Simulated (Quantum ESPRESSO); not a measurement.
# GaP (F-43m): zone-centre phonons, part 2 of 2

Which modes does GaP (F-43m) have at the zone centre?

Quantum ESPRESSO 7.5; DFT LDA, scalar-relativistic, plane waves, PseudoDojo norm-conserving pseudopotentials.

So far, gap on the k-mesh (eV): step 2 (a first look) 1.50; step 3 (relaxation) 1.44. The relaxed cell has a = 5.387 Å (conventional setting).

### 5. Linear response at Γ

At q = 0 one unit cell holds all displacements; symmetry groups them into irreducible representations that are solved one by one. The response to a field gives ε∞ and the Born charges, which polar modes need.

ph.in

```
phonons
&INPUTPH
  prefix = 'x'
  outdir = './tmp'
  fildyn = 'g.dyn'
  tr2_ph = 1.0d-18
  epsil  = .true.
/
0.000000000000 0.000000000000 0.000000000000
```

Run with:

```sh
> OMP_NUM_THREADS=1 mpirun -n 4 ph.x -nk 4 -in ph.in > ph.out
```

Log:

```text
[banners, grids, parts of the stress and lines that vanish by symmetry left out]
[banner, memory and clock lines left out]
Program PHONON v.7.5

     ./tmp/x.save/

     IMPORTANT: XC functional enforced from input :
     Exchange-correlation= PW
                           (   1   4   0   0   0   0   0)
     Any further DFT definition will be discarded
     Please, verify this is what you really want

     G-vector sticks info

     Reading collected, re-writing distributed wavefunctions in ./tmp/

     Number and degeneracy of irreps per q-point
       N         xq(1)         xq(2)         xq(3)   N irreps
       1   0.000000000   0.000000000   0.000000000       2
        3   3

     Calculation of q =    0.0000000   0.0000000   0.0000000

     phonons

     bravais-lattice index     =            0
     lattice parameter (alat)  =       7.1989  a.u.
     unit-cell volume          =     263.8088 (a.u.)^3
     number of atoms/cell      =            2
     number of atomic types    =            2
     kinetic-energy cut-off    =      80.0000  Ry
     charge density cut-off    =     320.0000  Ry
     convergence threshold     =      1.0E-18
     beta                      =       0.7000
     number of iterations used =            4
     Exchange-correlation= PW
                           (   1   4   0   0   0   0   0)

     celldm(1)=    7.19893  celldm(2)=    0.00000  celldm(3)=    0.00000
     celldm(4)=    0.00000  celldm(5)=    0.00000  celldm(6)=    0.00000

     crystal axes: (cart. coord. in units of alat)
               a(1) = (  0.0000  0.7071  0.7071 )
               a(2) = (  0.7071  0.0000  0.7071 )
               a(3) = (  0.7071  0.7071  0.0000 )

     reciprocal axes: (cart. coord. in units 2 pi/alat)
               b(1) = ( -0.7071  0.7071  0.7071 )
               b(2) = (  0.7071 -0.7071  0.7071 )
               b(3) = (  0.7071  0.7071 -0.7071 )

     Atoms inside the unit cell:

     Cartesian axes

     site n.  atom      mass           positions (alat units)
        1  Ga     69.7230   tau(    1) = (    0.00000    0.00000    0.00000  )
        2  P      30.9738   tau(    2) = (    0.35355    0.35355    0.35355  )

     Computing dynamical matrix for
                    q = (   0.0000000   0.0000000   0.0000000 )

     25 Sym.Ops. (with q -> -q+G )

     G cutoff =  420.0746  (  25605 G-vectors)     FFT grid: ( 45, 45, 45)
     number of k points=    29
                       cart. coord. in units 2pi/alat
        k(    1) = (   0.0000000   0.0000000   0.0000000), wk =   0.0039062
        k(    2) = (   0.0883883   0.0883883  -0.0883883), wk =   0.0312500
        k(    3) = (   0.1767767   0.1767767  -0.1767767), wk =   0.0312500
        [... further k-points left out ...]

     PseudoPot. # 1 for Ga read from file:
     ./pseudo/Ga.upf
     Pseudo is Norm-conserving + core correction, Zval = 13.0
     Using radial grid of 1858 points,  6 beta functions with:
                l(1) =   0
                l(2) =   0
                l(3) =   1
                l(4) =   1
                l(5) =   2
                l(6) =   2

     PseudoPot. # 2 for P  read from file:
     ./pseudo/P.upf
     Pseudo is Norm-conserving + core correction, Zval =  5.0
     Using radial grid of 1298 points,  6 beta functions with:
                l(1) =   0
                l(2) =   0
                l(3) =   1
                l(4) =   1
                l(5) =   2
                l(6) =   2

     Mode symmetry, T_d (-43m)  point group:

     Electric field:
     Dielectric constant
     Born effective charges as d Force / d E

     Atomic displacements:
     There are    2 irreducible representations

     Representation     1      3 modes -  To be done

     Representation     2      3 modes -  To be done

     Alpha used in Ewald sum =   2.8000

     Electric Fields Calculation

      iter #   1   av.it.:   9.0
      thresh= 1.000E-02 alpha_mix =  0.700 |ddv_scf|^2 =  1.615E-07

      iter #   2   av.it.:  16.6
      thresh= 4.019E-05 alpha_mix =  0.700 |ddv_scf|^2 =  1.184E-08

      iter #   3   av.it.:  16.5
      thresh= 1.088E-05 alpha_mix =  0.700 |ddv_scf|^2 =  1.019E-10

      iter #   4   av.it.:  17.5
      thresh= 1.010E-06 alpha_mix =  0.700 |ddv_scf|^2 =  9.077E-12

      iter #   5   av.it.:  17.1
      thresh= 3.013E-07 alpha_mix =  0.700 |ddv_scf|^2 =  3.000E-13

      iter #   6   av.it.:  15.8
      thresh= 5.477E-08 alpha_mix =  0.700 |ddv_scf|^2 =  5.546E-15

      iter #   7   av.it.:  16.7
      thresh= 7.447E-09 alpha_mix =  0.700 |ddv_scf|^2 =  1.513E-16

      iter #   8   av.it.:  17.4
      thresh= 1.230E-09 alpha_mix =  0.700 |ddv_scf|^2 =  1.752E-19

     End of electric fields calculation

          Dielectric constant in cartesian axis

          (      11.587909634       0.000000000       0.000000000 )
          (       0.000000000      11.587909634       0.000000000 )
          (       0.000000000       0.000000000      11.587909634 )

          Effective charges (d Force / dE) in cartesian axis without acoustic sum rule applied (asr)

           atom    1  Ga    Mean Z*:        2.04106
      Ex  (        2.04106        0.00000       -0.00000 )
      Ey  (        0.00000        2.04106        0.00000 )
      Ez  (       -0.00000       -0.00000        2.04106 )
           atom    2  P     Mean Z*:       -2.16062
      Ex  (       -2.16062       -0.00000       -0.00000 )
      Ey  (        0.00000       -2.16062        0.00000 )
      Ez  (       -0.00000        0.00000       -2.16062 )

          Effective charges Sum: Mean:       -0.11956
             -0.11956        0.00000       -0.00000
              0.00000       -0.11956       -0.00000
             -0.00000        0.00000       -0.11956

          Effective charges (d Force / dE) in cartesian axis with asr applied:
           atom    1  Ga    Mean Z*:        2.10084
      E*x (        2.10084        0.00000       -0.00000 )
      E*y (        0.00000        2.10084        0.00000 )
      E*z (        0.00000       -0.00000        2.10084 )
           atom    2  P     Mean Z*:       -2.10084
      E*x (       -2.10084       -0.00000        0.00000 )
      E*y (       -0.00000       -2.10084       -0.00000 )
      E*z (       -0.00000        0.00000       -2.10084 )

     Representation #   1 modes #   1   2   3

     Self-consistent Calculation

      iter #   1   av.it.:   7.9
      thresh= 1.000E-02 alpha_mix =  0.700 |ddv_scf|^2 =  4.598E-08

      iter #   2   av.it.:  17.1
      thresh= 2.144E-05 alpha_mix =  0.700 |ddv_scf|^2 =  3.741E-09

      iter #   3   av.it.:  17.0
      thresh= 6.116E-06 alpha_mix =  0.700 |ddv_scf|^2 =  6.051E-11

      iter #   4   av.it.:  17.6
      thresh= 7.779E-07 alpha_mix =  0.700 |ddv_scf|^2 =  6.727E-12

      iter #   5   av.it.:  17.5
      thresh= 2.594E-07 alpha_mix =  0.700 |ddv_scf|^2 =  2.461E-14

      iter #   6   av.it.:  17.1
      thresh= 1.569E-08 alpha_mix =  0.700 |ddv_scf|^2 =  1.738E-16

[...]
End of self-consistent calculation

     Convergence has been achieved

     Representation #   2 modes #   4   5   6

     Self-consistent Calculation

[...]
iter #   3   av.it.:  17.6
      thresh= 8.680E-05 alpha_mix =  0.700 |ddv_scf|^2 =  6.710E-10

      iter #   4   av.it.:  17.6
      thresh= 2.590E-06 alpha_mix =  0.700 |ddv_scf|^2 =  1.530E-11

      iter #   5   av.it.:  17.1
      thresh= 3.912E-07 alpha_mix =  0.700 |ddv_scf|^2 =  1.995E-13

      iter #   6   av.it.:  17.0
      thresh= 4.467E-08 alpha_mix =  0.700 |ddv_scf|^2 =  5.030E-15

      iter #   7   av.it.:  16.6
      thresh= 7.092E-09 alpha_mix =  0.700 |ddv_scf|^2 =  1.634E-16

      iter #   8   av.it.:  17.2
      thresh= 1.278E-09 alpha_mix =  0.700 |ddv_scf|^2 =  2.726E-18

      iter #   9   av.it.:  16.9
      thresh= 1.651E-10 alpha_mix =  0.700 |ddv_scf|^2 =  5.294E-20

     End of self-consistent calculation

     Convergence has been achieved

     Number of q in the star =    1
     List of q in the star:
          1   0.000000000   0.000000000   0.000000000

          Dielectric constant in cartesian axis

          (      11.587909634       0.000000000       0.000000000 )
          (       0.000000000      11.587909634       0.000000000 )
          (       0.000000000       0.000000000      11.587909634 )

          Effective charges (d Force / dE) in cartesian axis without acoustic sum rule applied (asr)

           atom    1  Ga    Mean Z*:        2.04106
      Ex  (        2.04106        0.00000       -0.00000 )
      Ey  (        0.00000        2.04106        0.00000 )
      Ez  (       -0.00000       -0.00000        2.04106 )
           atom    2  P     Mean Z*:       -2.16062
      Ex  (       -2.16062       -0.00000       -0.00000 )
      Ey  (        0.00000       -2.16062        0.00000 )
      Ez  (       -0.00000        0.00000       -2.16062 )

          Effective charges Sum: Mean:       -0.11956
             -0.11956        0.00000       -0.00000
              0.00000       -0.11956       -0.00000
             -0.00000        0.00000       -0.11956

          Effective charges (d Force / dE) in cartesian axis with asr applied:
           atom    1  Ga    Mean Z*:        2.10084
      E*x (        2.10084        0.00000       -0.00000 )
      E*y (        0.00000        2.10084        0.00000 )
      E*z (        0.00000       -0.00000        2.10084 )
           atom    2  P     Mean Z*:       -2.10084
      E*x (       -2.10084       -0.00000        0.00000 )
      E*y (       -0.00000       -2.10084       -0.00000 )
      E*z (       -0.00000        0.00000       -2.10084 )

     Diagonalizing the dynamical matrix

     q = (    0.000000000   0.000000000   0.000000000 )

 **************************************************************************
     freq (    1) =       0.049569 [THz] =       1.653459 [cm-1]
     freq (    2) =       0.049569 [THz] =       1.653459 [cm-1]
     freq (    3) =       0.049569 [THz] =       1.653459 [cm-1]
     freq (    4) =      10.949779 [THz] =     365.245328 [cm-1]
     freq (    5) =      10.949779 [THz] =     365.245328 [cm-1]
     freq (    6) =      10.949779 [THz] =     365.245328 [cm-1]
 **************************************************************************

     Mode symmetry, T_d (-43m)  point group:

     freq (   1-   3) =          1.7  [cm-1]   --> T_2  G_15 P_4   I+R
     freq (   4-   6) =        365.2  [cm-1]   --> T_2  G_15 P_4   I+R
```

The job ended after 5.8 min (4 MPI ranks of AMD EPYC (Zen 3), shared host; 23 min of CPU time).

Numbers from this step:

| Property | Result |
| --- | --- |
| miss of the charge sum rule | 0.1196 e |
| largest acoustic frequency at the zone centre before the sum rule | 1.65 cm⁻¹ |
| highest optical zone-centre mode (no LO-TO term) | 365.2 cm⁻¹ |
| lowest optical zone-centre mode | 365.2 cm⁻¹ |
| mean high-frequency dielectric constant | 11.59 |
| largest Born charge in size (third of the trace) | 2.161 e |

Born charge (rows field, columns displacement), before the sum rule (e), principal values of the symmetric part by kind of site:

| atom | atoms with these values | low | middle | high | mean |
| --- | --- | --- | --- | --- | --- |
| Ga1 | 1 | 2.04 | 2.04 | 2.04 | 2.04 |
| P2 | 1 | -2.16 | -2.16 | -2.16 | -2.16 |

In full for P2:

```
-2.16  0.00  0.00
 0.00 -2.16  0.00
 0.00  0.00 -2.16
```

High-frequency dielectric tensor:

```
11.59  0.00  0.00
 0.00 11.59  0.00
 0.00  0.00 11.59
```

The acoustic modes at Γ come out as far as 1.6 cm⁻¹ from zero, where they should vanish, a small numerical error; the Born charges miss their sum rule by 0.12 e, too much: mesh or cutoff is short for the field response.

### 6. Modes with the sum rule

A rigid shift of the crystal must cost nothing, but grids and finite bases break this; the acoustic sum rule is imposed before the matrix is diagonalised again. With Born charges the intensities follow, and the static dielectric tensor.

dynmat.in

```
&INPUT
  fildyn = 'g.dyn'
  asr    = 'simple'
  fileig = 'dynmat.eig'
  lperm  = .true.
/
```

Run with:

```sh
> dynmat.x -in dynmat.in > dynmat.out
```

Log:

```text
[banner, memory and clock lines left out]
Program DYNMAT v.7.5

     Reading Dynamical Matrix from file g.dyn
     ...Force constants read
     ...epsilon and Z* read
     A direction for q was not specified:TO-LO splitting will be absent

     Polarizability (A^3 units)
     multiply by 0.220785 for Clausius-Mossotti correction
        32.937683    0.000000    0.000000
         0.000000   32.937683    0.000000
         0.000000    0.000000   32.937683

     IR activities are in (D/A)^2/amu units

# mode   [cm-1]    [THz]      IR
    1      0.00    0.0000    0.0000
    2      0.00    0.0000    0.0000
    3      0.00    0.0000    0.0000
    4    365.24   10.9497    4.7479
    5    365.24   10.9497    4.7479
    6    365.24   10.9497    4.7479

Electronic dielectric permittivity tensor (relative, adimensional)
        11.587910    0.000000    0.000000
         0.000000   11.587910    0.000000
         0.000000    0.000000   11.587910

 ... with zone-center polar mode contributions
        13.529666    0.000000    0.000000
         0.000000   13.529666    0.000000
         0.000000    0.000000   13.529666
```

Wall time 0.88 s (1 thread).

Read from the output:

| Item | Value |
| --- | --- |
| mean static dielectric constant | 13.53 |

Unit eigenvectors of the mass-weighted matrix after the sum rule; no LO-TO term. Modes at Γ, with each element's share of the kinetic energy:

| mode | frequency (cm⁻¹) | symmetry | Ga % | P % |
| --- | --- | --- | --- | --- |
| 1 | 0.0 | acoustic | 69 | 31 |
| 2 | 0.0 | acoustic | 69 | 31 |
| 3 | 0.0 | acoustic | 69 | 31 |
| 4 | 365.2 | T2 | 31 | 69 |
| 5 | 365.2 | T2 | 31 | 69 |
| 6 | 365.2 | T2 | 31 | 69 |

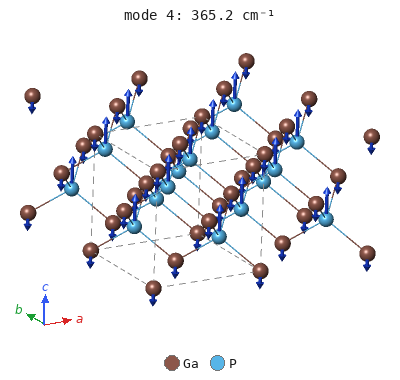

Displacement patterns of mode 4 at Γ; arrows are exaggerated. Bonds to atoms that aren't drawn are left out. 2×2×1 conventional cells are drawn. Some periodic images of atoms are drawn too.

Degenerate modes summed, no LO-TO term. Lines of the infrared spectrum (strongest = 100):

| position (cm⁻¹) | lines merged | label | IR intensity, relative |
| --- | --- | --- | --- |
| 365 | 3 | T2 | 100 |

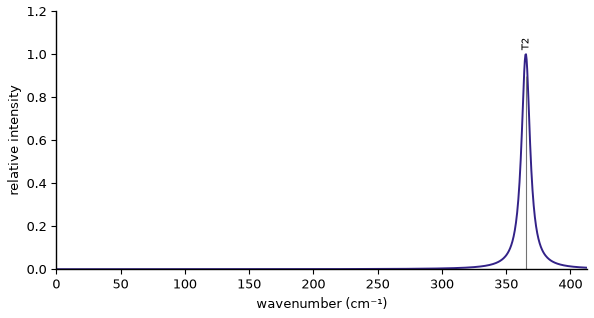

The infrared spectrum, broadened with Lorentzians of width 8 cm⁻¹; bars mark the lines.

Static dielectric tensor (ions relaxed, fixed cell):

```
13.53  0.00  0.00
 0.00 13.53  0.00
 0.00  0.00 13.53
```

The rule moves no optical mode by more than 0.1 cm⁻¹.

### 7. Modes along a direction of q (1 0 0)

A longitudinal polar mode sets up a macroscopic field that stiffens it; the term hangs on the direction from which q goes to zero.

dynmat.in

```
&INPUT
  fildyn = 'g.dyn'
  asr    = 'simple'
  fileig = 'dynmat.eig'
  q(1)   = 1.0
  q(2)   = 0.0
  q(3)   = 0.0
/
```

Run with:

```sh
> dynmat.x -in dynmat.in > dynmat.out
```

Log:

```text
[banner, memory and clock lines left out]
Program DYNMAT v.7.5

     Reading Dynamical Matrix from file g.dyn
     ...Force constants read
     ...epsilon and Z* read

     Polarizability (A^3 units)
     multiply by 0.220785 for Clausius-Mossotti correction
        32.937683    0.000000    0.000000
         0.000000   32.937683    0.000000
         0.000000    0.000000   32.937683

     IR activities are in (D/A)^2/amu units

# mode   [cm-1]    [THz]      IR
    1     -0.00   -0.0000    0.0000
    2      0.00    0.0000    0.0000
    3      0.00    0.0000    0.0000
    4    365.24   10.9497    4.7479
    5    365.24   10.9497    4.7479
    6    394.66   11.8316    4.7479
```

Run time: 1 s. Hardware: 1 thread.

Numbers from this step:

| Item | Value |
| --- | --- |
| highest mode moved by the LO-TO term | 394.7 cm⁻¹ |

Zone-centre frequencies as printed; negative means imaginary. Modes:

| mode | frequency (cm⁻¹) |
| --- | --- |
| 1 | 0 |
| 2 | 0 |
| 3 | 0 |
| 4 | 365.2 |
| 5 | 365.2 |
| 6 | 394.7 |

The field moves one mode, from 365 to 395 cm⁻¹; the others stay.

### 8. Outcome

```
space group after relaxation                                                            : F-43m
volume per atom                                                                         : 19.5 Å³
gap on the k-mesh                                                                       : 1.44 eV
highest optical zone-centre mode (no LO-TO term)                                        : 365.2 cm⁻¹
highest mode moved by the LO-TO term (probably not converged in the k mesh)             : 394.7 cm⁻¹
mean high-frequency dielectric constant (probably not converged in the k mesh)          : 11.6
largest Born charge in size (third of the trace) (probably not converged in the k mesh) : 2.16 e
mean static dielectric constant (probably not converged in the k mesh)                  : 13.5
imaginary optical modes at the zone centre (no q mesh in this session)                  : none
```

What this shows: At the LDA level the optical modes of GaP (F-43m) at the zone centre (no LO-TO term) lie at 365 cm⁻¹. Along the directions run, the highest mode that the macroscopic field moves lies at 395 cm⁻¹. Lattice motion raises the mean dielectric constant from 11.59 to 13.53. The Born charges miss their sum rule by 0.12 e, a sign that the k mesh or the cutoff is short for the field response. ε∞, the Born charges and what follows from them are probably not converged in the k mesh. The Lyddane-Sachs-Teller relation holds: (ωLO/ωTO)² is 1.17 and ε₀/ε∞ is 1.17. Left out of this account: PBE with PseudoDojo NC, since it is gradient-corrected and no frozen-mode check or second program bears its response out; PBEsol with PseudoDojo NC, since it is gradient-corrected and no frozen-mode check or second program bears its response out. What is said of the levels holds for those shown. These are harmonic frequencies at zero temperature: anharmonic shifts and linewidths and thermal expansion are left out.

Calculation against experiment:

```
                         quantity  measured  LDA PseudoDojo norm-conserving, Quantum ESPRESSO
   Raman mode, TO at Gamma (cm⁻¹)     367.3                                      365 (-0.6 %)
infrared mode, TO at Gamma (cm⁻¹)     366.3                                      365 (-0.3 %)
```

Measured values from arxiv:2105.06662 (2021).

**Verdict.** The Raman mode is off by -0.6 %: good agreement. The infrared mode is off by -0.3 %: good agreement. The grades are ours: good and fair within 3 and 7 % for the Raman mode and 3 and 7 % for the infrared mode. For Raman mode and infrared mode the calculation has a static lattice, without zero-point motion or thermal expansion (measured at up to 300 K). Limits of convergence are named above.

[Host names and launcher messages were left out of these logs when they were recorded.]

[Logs are printed without paths, hosts, clocks, repeated set-up lines and the standing remarks that a program may print on its own settings, such as how far it seeks lower states.]

[Hosts, paths, dates, database ids (printed as entryN), source tags and the programs' standing remarks are cut or masked in the printed files.]
